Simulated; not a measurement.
# MoS₂ and WS₂: how the bands change down the column

MoS₂ and WS₂ in one structure type (P6̄m2), both from an r²SCAN calculation by the program. They differ in one element alone, Mo and W, which stand in one column of the periodic table. Each panel has its zero at its own valence-band top.

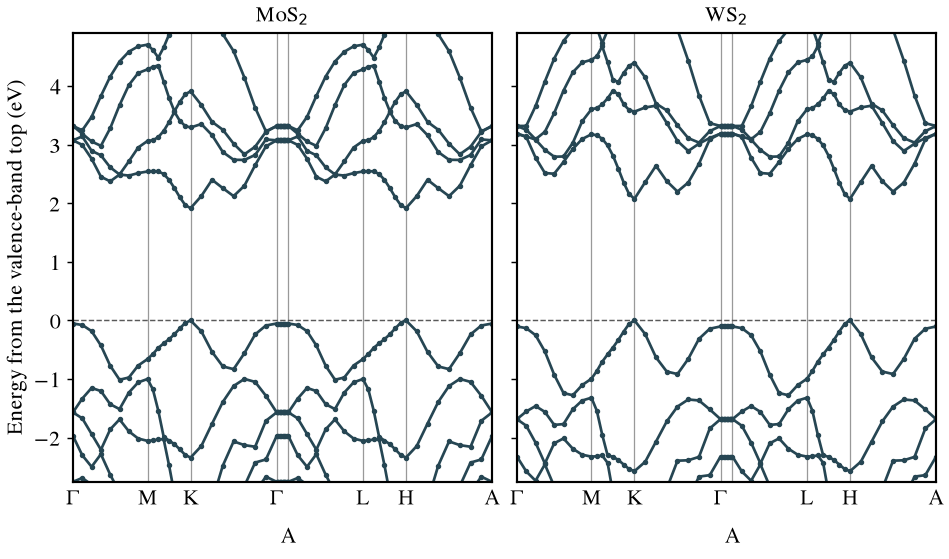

```
compound  a (Å)  gap on the path (eV)    kind  valence top  conduction bottom
    MoS₂   3.14                  1.92  direct      K and H            K and H
     WS₂   3.15                  2.08  direct      K and H            K and H
```

From MoS₂ to WS₂ the gap rises, from 1.92 to 2.08 eV. Both gaps are direct on this path. Spin–orbit coupling is left out, which matters most for the heaviest of them.

Wall times of the underlying runs (r2SCAN, 3 atoms, k-mesh 12×12×2, cutoff 500 eV), on shared hosts:

| run | formula | dense mesh | hardware | wall time |
| --- | --- | --- | --- | --- |
| SCF | MoS2 | – | 2 threads of Arm Neoverse V2 | 9.3 s |
| SCF, dense-mesh levels and bands, from a saved state | MoS2 | 18×18×4 | 2 threads of Arm Neoverse V2 | 35 s |
| SCF | WS2 | – | 2 threads of Intel Xeon Platinum 8259CL at 2.50GHz (Skylake/Cascade Lake) | 16 s |
| SCF, dense-mesh levels and bands, from a saved state | WS2 | 18×18×4 | 2 threads of Intel Xeon Platinum 8259CL at 2.50GHz (Skylake/Cascade Lake) | 43 s |
